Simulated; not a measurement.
# MoSe₂ and WSe₂: how the bands change down the column

MoSe₂ and WSe₂ in single layers of one structure, both computed with PBEsol. They differ in one element alone, Mo and W, which stand in one column of the periodic table. Each panel has its zero at its own valence-band top.

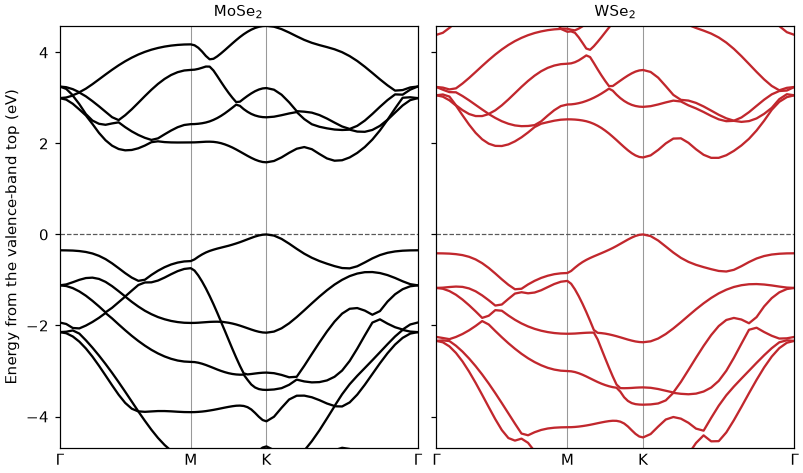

| compound | a (Å) | gap on the path (eV) | kind | valence top | conduction bottom |
| --- | --- | --- | --- | --- | --- |
| MoSe₂ | 3.27 | 1.58 | direct | K | K |
| WSe₂ | 3.27 | 1.68 | nearly direct | K | between K and Γ (about 45 % of the way from K) |

From MoSe₂ to WSe₂ the gap rises, from 1.58 to 1.68 eV. MoSe₂ is direct and WSe₂ is nearly direct. Spin–orbit coupling is left out, which matters most for the heaviest of them.

What the underlying runs cost (SCF, optical response and bands, PBEsol, 3 atoms, k-mesh 9×9×1, cutoff 1170.1 eV, dense mesh 21×21×1), on shared hosts:

| formula | hardware | wall time |
| --- | --- | --- |
| MoSe2 | 4 threads of Intel Xeon Platinum 8581C at 2.10GHz (Emerald Rapids) | 87 s |
| WSe2 | 4 threads of AMD EPYC 7R43 (Zen 3) | 2.4 min |
